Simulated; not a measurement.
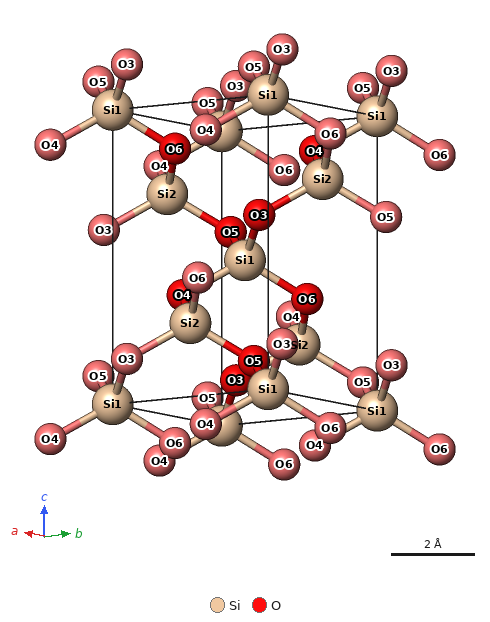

*The input geometry (ball-and-stick view of the cell 2 times as large as that of the calculation, set on its symmetry axes, seen at an oblique angle; neighbours outside the cell are drawn fainter; atoms are numbered from 1 in the order of the input). An atom can appear more than once, as a periodic image.*

Near neighbours in the periodic cell (some may lie outside the picture): Si has 4 O at 1.80 Å; O has 2 Si at 1.80 Å.

**Geometry relaxation, with input and output: SiO2 (part 1 of 2)**

SiO2 (I-42d, 6 atoms in the cell), computed with DFT PBEsol, scalar-relativistic, plane waves, PAW, no spin polarisation.

The structure was made by swapping elements on the sites of another compound; it need not be a known phase. It belongs to a series of runs on one base structure; here: S -> O on all its sites, cell and atoms relaxed. Figures and captions count atoms from 1; the log counts them from 0 in places.

### Input
```yaml
crystal:
  lattice:
    - [-2.3073968842, 2.3073968842, 3.6114162251]
    - [2.3073968842, -2.3073968842, 3.6114162251]
    - [2.3073968842, 2.3073968842, -3.6114162251]
  atoms:
    - { symbol: Si, position: [0.0, 0.0, 0.0] }
    - { symbol: Si, position: [0.75, 0.25, 0.5] }
    - { symbol: O, position: [0.375, 0.3502909785, 0.4752909785] }
    - { symbol: O, position: [0.6497090215, 0.125, 0.0247090215] }
    - { symbol: O, position: [0.875, 0.8997090215, 0.5247090215] }
    - { symbol: O, position: [0.1002909785, 0.625, 0.9752909785] }
basis:
  ecutwfc: 420
kpoints:
  mp_grid: { grid: [6, 6, 6] }
hamiltonian:
  xc: pbesol
scf:
  occupations: { method: gaussian, width: 0.1 }
output:
  forces: true
  stress: true
  eigenvalues: true
relax:
  adjacent_minimum: "off"
  f_tol: 0.05
  max_steps: 60
  cell: { stress_tol: 0.5 }
```

Hardware: 1 thread of AMD EPYC (Zen 5), 16 GiB of memory available, shared host.

Command:
```bash
dft run input.yaml --threads 1 --pin off --max-ram 2560MiB --backend cpu --events-out ev --progress --plain --runs-dir out
```

### What the program printed
```
Engine: dft, x86_64-unknown-linux-gnu
Pseudopotentials: kind: paw
Pseudopotential: Si, paw, valence charge 4, recommended cutoff 420 eV (normal), Si.paw
Pseudopotential: O, paw, valence charge 6, recommended cutoff 420 eV (normal), O.paw
Functional definition: PBEsol
  exchange = pbesol_x
  correlation = pbesol_c
Crystal: 6 atoms, lattice volume = 76.910 Å³
Basis set: ecut = 420 eV, 1501 PW (Γ), exchange–correlation on 72×72×72 points (8 copies of the dense FFT grid, shifted against one another)
Bands: 22, of which v1, the nominal top of the filled ones, is band 16 counted from 1 (15 counted from 0)
Symmetry: 8 space group operations
Space group: I-42d (ITA 122), of the structure as read, at distance tolerance 4.3e-5 Å
k-points: 30 of 216 (time reversal used)
Non-local potential: Si, projectors of the file, l = 0: 2, l = 1: 2, l = 2: 2
Non-local potential: O, projectors of the file, l = 0: 2, l = 1: 2, l = 2: 1
PAW form: soft (Blöchl's): semilocal exchange-correlation on the pseudo side does not see the compensation charge
PAW frozen core: Si, regenerated for the run's functional, and the local potential with it (the file was generated under x = pbe(κ = 0.804, μ = 0.2195149727645171), c = pbe(β = 0.06672455060314922))
PAW frozen core: O, regenerated for the run's functional, and the local potential with it (the file was generated under x = pbe(κ = 0.804, μ = 0.2195149727645171), c = pbe(β = 0.06672455060314922))
PAW one-centre angular grid: Si, 110 points (default); XC on 64 Gauss nodes
PAW one-centre angular grid: O, 110 points (default); XC on 64 Gauss nodes
Initial density: superposition of atomic densities (neutral atoms: chi_scale 0, normalization atom), corrected by the library's trained network
Initial wavefunctions: pseudopotential atomic-orbital guess
Functional: x = pbesol(κ = 0.804, μ = 0.12345679012345678), c = pbesol(β = 0.046)
SCF iter   1: F=—  HF=-3489.962799 eV  |F-HF|=—  |Δ(HF+E_count)|=         —  Δρ=1.34e-2  dr2=1.15e-1  ethr=1.77e-3  ⟨swp⟩=6.3  Hψ=3776  notcnv=0
preconditioner: auto → none  [insulator: Δε(μ)=3.559 eV  Ē_g=13.781 eV  σ=0.100 eV  W_gap=1.00  n_scr=14 (ndim 8)  ℏωp=24.0 eV  f_vac=0.031  D(μ)=0.00/eV (n_scr^D=0)  ε∞_Penn≈4.0]
SCF iter   2: F=—  HF=-3489.942273 eV  |F-HF|=—  |Δ(HF+E_count)|=   2.05e-2  Δρ=7.50e-3  dr2=3.49e-2  ethr=3.59e-4  ⟨swp⟩=2.1  Hψ=1455  notcnv=0  defer=42
SCF iter   3: F=—  HF=-3489.932622 eV  |F-HF|=—  |Δ(HF+E_count)|=   9.65e-3  Δρ=9.16e-4  dr2=3.54e-4  ethr=1.09e-4  ⟨swp⟩=2.0  Hψ=1096  notcnv=0  defer=42
SCF iter   4: F=—  HF=-3489.932745 eV  |F-HF|=—  |Δ(HF+E_count)|=   1.23e-4  Δρ=1.86e-4  dr2=1.16e-5  ethr=1.10e-6  ⟨swp⟩=2.1  Hψ=1054  notcnv=0  defer=42
SCF iter   5: F=—  HF=-3489.932751 eV  |F-HF|=—  |Δ(HF+E_count)|=   6.09e-6  Δρ=6.21e-5  dr2=1.05e-6  ethr=3.63e-8  ⟨swp⟩=2.2  Hψ=1087  notcnv=0  defer=42
SCF iter   6: F=-3489.932752 eV  HF=-3489.932752 eV  |F-HF|=4.50e-9  |Δ(HF+E_count)|=   5.52e-7  Δρ=7.00e-6  dr2=1.73e-8  ethr=3.13e-10  ⟨swp⟩=9.9  Hψ=3451  notcnv=0
SCF 1 converged in 6 iterations: F = -3489.932752 eV  dr2 = 1.73e-8
  greatest PAW one-centre occupation: 0.866 electrons in one spin orbital (limit 2), on the O atom at site 5 (counted from 0), in its partial waves of l = 0
relax step   1: F+E_penalty+E_count = -3489.93275182 eV  Δ(F+E_penalty+E_count) = +0.000e0 eV  max|allowed force component| = 4.276e0 eV/Å  Δτ_max = 0.0000 Å  P = -29.147 GPa  Ω = 76.910 Å³  (6 SCF iters, dr2 threshold 1.00e-7 eV, accepted)
Crystal: 6 atoms, lattice volume = 81.930 Å³
Basis set: ecut = 420 eV, 1567 PW (Γ), exchange–correlation on 72×72×72 points (8 copies of the dense FFT grid, shifted against one another)
Initial density: handed on by an earlier stage of this run
Initial wavefunctions: those handed on with the density
iter 1 solved again at ethr=1.42e-3 eV; its pass at ethr=3.10e-3 eV (dr2=4.54e-1 eV) is discarded
SCF iter   1: F=—  HF=-3491.906812 eV  |F-HF|=—  |Δ(HF+E_count)|=         —  Δρ=3.76e-2  dr2=4.55e-1  ethr=1.42e-3  ⟨swp⟩=1.0  Hψ=4451  notcnv=0
preconditioner: auto → none  [insulator: Δε(μ)=4.871 eV  Ē_g=15.006 eV  σ=0.100 eV  W_gap=1.00  n_scr=14 (ndim 8)  ℏωp=23.2 eV  f_vac=0.111  D(μ)=0.00/eV (n_scr^D=0)  ε∞_Penn≈3.4]
SCF iter   2: F=—  HF=-3491.785800 eV  |F-HF|=—  |Δ(HF+E_count)|=   1.21e-1  Δρ=1.48e-2  dr2=7.89e-2  ethr=1.42e-3  ⟨swp⟩=2.7  Hψ=1228  notcnv=0
SCF iter   3: F=—  HF=-3491.774602 eV  |F-HF|=—  |Δ(HF+E_count)|=   1.12e-2  Δρ=7.65e-3  dr2=1.37e-2  ethr=2.47e-4  ⟨swp⟩=2.1  Hψ=1189  notcnv=0
SCF iter   4: F=—  HF=-3491.773299 eV  |F-HF|=—  |Δ(HF+E_count)|=   1.30e-3  Δρ=1.60e-3  dr2=5.31e-4  ethr=4.27e-5  ⟨swp⟩=2.1  Hψ=1031  notcnv=0  defer=1
SCF iter   5: F=—  HF=-3491.773483 eV  |F-HF|=—  |Δ(HF+E_count)|=   1.84e-4  Δρ=1.40e-4  dr2=4.93e-6  ethr=1.66e-6  ⟨swp⟩=2.1  Hψ=1138  notcnv=0  defer=1
SCF iter   6: F=-3491.773487 eV  HF=-3491.773487 eV  |F-HF|=4.01e-8  |Δ(HF+E_count)|=   3.24e-6  Δρ=1.38e-5  dr2=7.23e-8  ethr=1.87e-9  ⟨swp⟩=7.5  Hψ=3222  notcnv=0
SCF 2 converged in 6 iterations: F = -3491.773487 eV  dr2 = 7.23e-8
  greatest PAW one-centre occupation: 0.862 electrons in one spin orbital (limit 2), on the O atom at site 5 (counted from 0), in its partial waves of l = 0
relax step   2: F+E_penalty+E_count = -3491.77348659 eV  Δ(F+E_penalty+E_count) = -1.841e0 eV  max|allowed force component| = 2.760e0 eV/Å  Δτ_max = 0.1975 Å  P = -21.276 GPa  Ω = 81.930 Å³  energy of the carried Pulay correction = -2.046e-2 eV  (6 SCF iters, dr2 threshold 6.00e-7 eV, accepted)
Crystal: 6 atoms, lattice volume = 71.367 Å³
Basis set: ecut = 420 eV, 1387 PW (Γ), exchange–correlation on 72×72×72 points (8 copies of the dense FFT grid, shifted against one another)
SCF iter   1: F=—  HF=-3493.304144 eV  |F-HF|=—  |Δ(HF+E_count)|=         —  Δρ=5.54e-2  dr2=1.66e0  ethr=3.10e-3  ⟨swp⟩=7.6  Hψ=3625  notcnv=0
preconditioner: auto → none  [insulator: Δε(μ)=7.229 eV  Ē_g=17.830 eV  σ=0.100 eV  W_gap=1.00  n_scr=14 (ndim 8)  ℏωp=24.9 eV  f_vac=0.085  D(μ)=0.00/eV (n_scr^D=0)  ε∞_Penn≈2.9]
SCF iter   2: F=—  HF=-3492.721145 eV  |F-HF|=—  |Δ(HF+E_count)|=   5.83e-1  Δρ=1.91e-2  dr2=1.49e-1  ethr=3.10e-3  ⟨swp⟩=3.0  Hψ=1527  notcnv=0  defer=55
SCF iter   3: F=—  HF=-3492.675354 eV  |F-HF|=—  |Δ(HF+E_count)|=   4.58e-2  Δρ=6.36e-3  dr2=1.19e-2  ethr=4.64e-4  ⟨swp⟩=2.0  Hψ=1090  notcnv=0  defer=55
SCF iter   4: F=—  HF=-3492.673751 eV  |F-HF|=—  |Δ(HF+E_count)|=   1.60e-3  Δρ=2.18e-3  dr2=1.06e-3  ethr=3.71e-5  ⟨swp⟩=2.5  Hψ=1094  notcnv=0  defer=55
SCF iter   5: F=—  HF=-3492.673908 eV  |F-HF|=—  |Δ(HF+E_count)|=   1.57e-4  Δρ=3.03e-4  dr2=1.90e-5  ethr=3.31e-6  ⟨swp⟩=2.0  Hψ=1085  notcnv=0  defer=55
SCF iter   6: F=—  HF=-3492.673913 eV  |F-HF|=—  |Δ(HF+E_count)|=   5.30e-6  Δρ=2.00e-5  dr2=1.07e-7  ethr=1.87e-9  ⟨swp⟩=10.0  Hψ=4107  notcnv=0
SCF iter   7: F=-3492.673914 eV  HF=-3492.673914 eV  |F-HF|=4.00e-10  |Δ(HF+E_count)|=   1.39e-7  Δρ=9.92e-7  dr2=4.09e-10  ethr=3.36e-10  ⟨swp⟩=2.3  Hψ=2223  notcnv=0
SCF 3 converged in 7 iterations: F = -3492.673914 eV  dr2 = 4.09e-10
  greatest PAW one-centre occupation: 0.868 electrons in one spin orbital (limit 2), on the O atom at site 5 (counted from 0), in its partial waves of l = 0
relax step   3: F+E_penalty+E_count = -3492.67391353 eV  Δ(F+E_penalty+E_count) = -9.004e-1 eV  max|allowed force component| = 1.037e0 eV/Å  Δτ_max = 0.1467 Å  P = +19.921 GPa  Ω = 71.367 Å³  energy of the carried Pulay correction = +2.420e-2 eV  (7 SCF iters, dr2 threshold 6.00e-7 eV, accepted)
Crystal: 6 atoms, lattice volume = 82.058 Å³
Basis set: ecut = 420 eV, 1575 PW (Γ), exchange–correlation on 72×72×72 points (8 copies of the dense FFT grid, shifted against one another)
iter 1 solved again at ethr=1.50e-3 eV; its pass at ethr=3.10e-3 eV (dr2=4.80e-1 eV) is discarded
SCF iter   1: F=—  HF=-3493.240254 eV  |F-HF|=—  |Δ(HF+E_count)|=         —  Δρ=2.57e-2  dr2=4.78e-1  ethr=1.50e-3  ⟨swp⟩=1.0  Hψ=4226  notcnv=0
preconditioner: auto → none  [insulator: Δε(μ)=5.896 eV  Ē_g=16.304 eV  σ=0.100 eV  W_gap=1.00  n_scr=14 (ndim 8)  ℏωp=23.2 eV  f_vac=0.216  D(μ)=0.00/eV (n_scr^D=0)  ε∞_Penn≈3.0]
SCF iter   2: F=—  HF=-3493.121630 eV  |F-HF|=—  |Δ(HF+E_count)|=   1.19e-1  Δρ=1.28e-2  dr2=6.27e-2  ethr=1.49e-3  ⟨swp⟩=2.4  Hψ=1319  notcnv=0  defer=1
SCF iter   3: F=—  HF=-3493.105024 eV  |F-HF|=—  |Δ(HF+E_count)|=   1.66e-2  Δρ=4.18e-3  dr2=7.90e-3  ethr=1.96e-4  ⟨swp⟩=2.0  Hψ=1197  notcnv=0  defer=1
SCF iter   4: F=—  HF=-3493.104700 eV  |F-HF|=—  |Δ(HF+E_count)|=   3.24e-4  Δρ=7.85e-4  dr2=2.76e-4  ethr=2.47e-5  ⟨swp⟩=2.0  Hψ=1139  notcnv=0  defer=1
SCF iter   5: F=—  HF=-3493.104774 eV  |F-HF|=—  |Δ(HF+E_count)|=   7.37e-5  Δρ=7.69e-5  dr2=3.22e-6  ethr=8.63e-7  ⟨swp⟩=2.7  Hψ=1192  notcnv=0  defer=1
SCF iter   6: F=-3493.104778 eV  HF=-3493.104778 eV  |F-HF|=9.57e-8  |Δ(HF+E_count)|=   4.13e-6  Δρ=8.86e-6  dr2=3.85e-8  ethr=1.87e-9  ⟨swp⟩=8.0  Hψ=3375  notcnv=0
SCF 4 converged in 6 iterations: F = -3493.104778 eV  dr2 = 3.85e-8
relax step   4: F+E_penalty+E_count = -3493.10477839 eV  Δ(F+E_penalty+E_count) = -4.309e-1 eV  max|allowed force component| = 3.870e-1 eV/Å  Δτ_max = 0.0624 Å  P = -1.667 GPa  Ω = 82.058 Å³  energy of the carried Pulay correction = -2.097e-2 eV  (6 SCF iters, dr2 threshold 6.00e-7 eV, accepted)
Crystal: 6 atoms, lattice volume = 84.084 Å³
Basis set: ecut = 420 eV, 1641 PW (Γ), exchange–correlation on 72×72×72 points (8 copies of the dense FFT grid, shifted against one another)
iter 1 solved again at ethr=6.69e-5 eV; its pass at ethr=3.10e-3 eV (dr2=2.14e-2 eV) is discarded
SCF iter   1: F=—  HF=-3493.151745 eV  |F-HF|=—  |Δ(HF+E_count)|=         —  Δρ=6.67e-3  dr2=2.26e-2  ethr=6.69e-5  ⟨swp⟩=1.1  Hψ=3903  notcnv=0
preconditioner: auto → none  [insulator: Δε(μ)=6.023 eV  Ē_g=16.533 eV  σ=0.100 eV  W_gap=1.00  n_scr=14 (ndim 8)  ℏωp=22.9 eV  f_vac=0.200  D(μ)=0.00/eV (n_scr^D=0)  ε∞_Penn≈2.9]
SCF iter   2: F=—  HF=-3493.144589 eV  |F-HF|=—  |Δ(HF+E_count)|=   7.16e-3  Δρ=2.97e-3  dr2=2.76e-3  ethr=6.69e-5  ⟨swp⟩=2.0  Hψ=1024  notcnv=0
SCF iter   3: F=—  HF=-3493.144156 eV  |F-HF|=—  |Δ(HF+E_count)|=   4.33e-4  Δρ=5.55e-4  dr2=8.45e-5  ethr=8.64e-6  ⟨swp⟩=2.0  Hψ=1021  notcnv=0
SCF iter   4: F=—  HF=-3493.144170 eV  |F-HF|=—  |Δ(HF+E_count)|=   1.40e-5  Δρ=2.44e-4  dr2=3.26e-5  ethr=2.64e-7  ⟨swp⟩=2.0  Hψ=1102  notcnv=0
SCF iter   5: F=-3493.144160 eV  HF=-3493.144160 eV  |F-HF|=1.41e-7  |Δ(HF+E_count)|=   9.87e-6  Δρ=3.26e-5  dr2=2.76e-7  ethr=1.87e-9  ⟨swp⟩=6.0  Hψ=3787  notcnv=0
SCF 5 converged in 5 iterations: F = -3493.144160 eV  dr2 = 2.76e-7
relax step   5: F+E_penalty+E_count = -3493.14416009 eV  Δ(F+E_penalty+E_count) = -3.938e-2 eV  max|allowed force component| = 2.078e-1 eV/Å  Δτ_max = 0.0461 Å  P = -1.040 GPa  Ω = 84.084 Å³  energy of the carried Pulay correction = -2.885e-2 eV  (5 SCF iters, dr2 threshold 6.00e-7 eV, accepted)
Crystal: 6 atoms, lattice volume = 85.651 Å³
Basis set: ecut = 420 eV, 1665 PW (Γ), exchange–correlation on 72×72×72 points (8 copies of the dense FFT grid, shifted against one another)
iter 1 solved again at ethr=5.96e-5 eV; its pass at ethr=3.10e-3 eV (dr2=1.91e-2 eV) is discarded
SCF iter   1: F=—  HF=-3493.166603 eV  |F-HF|=—  |Δ(HF+E_count)|=         —  Δρ=6.13e-3  dr2=2.03e-2  ethr=5.96e-5  ⟨swp⟩=1.1  Hψ=4001  notcnv=0
preconditioner: auto → none  [insulator: Δε(μ)=5.983 eV  Ē_g=16.584 eV  σ=0.100 eV  W_gap=1.00  n_scr=14 (ndim 8)  ℏωp=22.7 eV  f_vac=0.214  D(μ)=0.00/eV (n_scr^D=0)  ε∞_Penn≈2.9]
SCF iter   2: F=—  HF=-3493.160394 eV  |F-HF|=—  |Δ(HF+E_count)|=   6.21e-3  Δρ=2.67e-3  dr2=2.56e-3  ethr=5.96e-5  ⟨swp⟩=2.1  Hψ=1032  notcnv=0
SCF iter   3: F=—  HF=-3493.160071 eV  |F-HF|=—  |Δ(HF+E_count)|=   3.23e-4  Δρ=5.18e-4  dr2=6.30e-5  ethr=8.00e-6  ⟨swp⟩=2.0  Hψ=1046  notcnv=0
SCF iter   4: F=—  HF=-3493.160092 eV  |F-HF|=—  |Δ(HF+E_count)|=   2.05e-5  Δρ=1.73e-4  dr2=1.78e-5  ethr=1.97e-7  ⟨swp⟩=2.0  Hψ=1022  notcnv=0
SCF iter   5: F=-3493.160087 eV  HF=-3493.160087 eV  |F-HF|=1.18e-7  |Δ(HF+E_count)|=   5.10e-6  Δρ=3.25e-5  dr2=2.73e-7  ethr=1.87e-9  ⟨swp⟩=5.4  Hψ=3634  notcnv=0
SCF 6 converged in 5 iterations: F = -3493.160087 eV  dr2 = 2.73e-7
relax step   6: F+E_penalty+E_count = -3493.16008695 eV  Δ(F+E_penalty+E_count) = -1.593e-2 eV  max|allowed force component| = 3.694e-2 eV/Å  Δτ_max = 0.0394 Å  P = -0.275 GPa  Ω = 85.651 Å³  energy of the carried Pulay correction = -3.482e-2 eV  (5 SCF iters, dr2 threshold 6.00e-7 eV, accepted)
Initial wavefunctions: pseudopotential atomic-orbital guess (no wavefunctions were taken with the density)
iter 1 solved again at ethr=7.56e-7 eV; its pass at ethr=3.10e-3 eV (dr2=2.42e-4 eV) is discarded
SCF iter   1: F=—  HF=-3493.220814 eV  |F-HF|=—  |Δ(HF+E_count)|=         —  Δρ=1.32e-3  dr2=2.35e-4  ethr=7.56e-7  ⟨swp⟩=2.9  Hψ=5562  notcnv=0
preconditioner: auto → none  [insulator: Δε(μ)=5.975 eV  Ē_g=16.574 eV  σ=0.100 eV  W_gap=1.00  n_scr=14 (ndim 8)  ℏωp=22.7 eV  f_vac=0.212  D(μ)=0.00/eV (n_scr^D=0)  ε∞_Penn≈2.9]
SCF iter   2: F=—  HF=-3493.221950 eV  |F-HF|=—  |Δ(HF+E_count)|=   1.14e-3  Δρ=5.92e-4  dr2=6.63e-5  ethr=7.33e-7  ⟨swp⟩=2.0  Hψ=1085  notcnv=0
SCF iter   3: F=—  HF=-3493.222279 eV  |F-HF|=—  |Δ(HF+E_count)|=   3.29e-4  Δρ=2.72e-4  dr2=8.80e-6  ethr=2.07e-7  ⟨swp⟩=2.1  Hψ=985  notcnv=0
SCF iter   4: F=—  HF=-3493.222364 eV  |F-HF|=—  |Δ(HF+E_count)|=   8.49e-5  Δρ=1.53e-5  dr2=5.78e-8  ethr=2.75e-8  ⟨swp⟩=2.1  Hψ=1060  notcnv=0
SCF iter   5: F=—  HF=-3493.222365 eV  |F-HF|=—  |Δ(HF+E_count)|=   8.40e-7  Δρ=3.22e-6  dr2=2.77e-9  ethr=1.87e-11  ⟨swp⟩=7.0  Hψ=3286  notcnv=0
SCF iter   6: F=-3493.222365 eV  HF=-3493.222365 eV  |F-HF|=3.37e-11  |Δ(HF+E_count)|=   3.63e-9  Δρ=1.08e-7  dr2=4.31e-12  ethr=8.66e-12  ⟨swp⟩=2.0  Hψ=2280  notcnv=0
SCF 7 converged in 6 iterations: F = -3493.222365 eV  dr2 = 4.31e-12
  greatest PAW one-centre occupation: 0.862 electrons in one spin orbital (limit 2), on the O atom at site 3 (counted from 0), in its partial waves of l = 0
relax step   7: F+E_penalty+E_count = -3493.22236478 eV  Δ(F+E_penalty+E_count) = -6.228e-2 eV  max|allowed force component| = 3.770e-2 eV/Å  Δτ_max = 0.0000 Å  P = +0.826 GPa  Ω = 85.651 Å³  stress off target by 1.00e0 GPa  SCF on the basis re-selected at this cell (its energy is not comparable with the rows above)  (6 SCF iters)
basis re-selected at this cell: Δ(F+E_penalty+E_count) = -6.228e-2 eV, ΔP = +1.100 GPa vs the last step (what re-selecting the basis moved, of the pressure what is left beyond the Pulay correction that the steps carried, after the strain that the cell walked since its last selection, with what the two solves' SCF thresholds leave and, on support functions, any second-order correction that the steps lacked; it is no measure of the basis error at this ecutwfc). This SCF's stress stands 1.00e0 GPa from its target on what of the cell is left free (relax.cell.stress_tol is 5.00e-1 GPa) and its largest allowed force component is 3.77e-2 eV/Å (relax.f_tol is 5.00e-2 eV/Å): not within both, so this SCF does not close the relaxation
Crystal: 6 atoms, lattice volume = 88.406 Å³
Basis set: ecut = 420 eV, 1761 PW (Γ), exchange–correlation on 72×72×72 points (8 copies of the dense FFT grid, shifted against one another)
iter 1 solved again at ethr=8.37e-5 eV; its pass at ethr=3.10e-3 eV (dr2=2.68e-2 eV) is discarded
```

Time and hardware: the PBEsol cell relaxation behind this (6 atoms in its input) needed 15 s (wall time) on one thread of AMD EPYC 9R45 (Zen 5). The machine was shared, and the program was a development build.
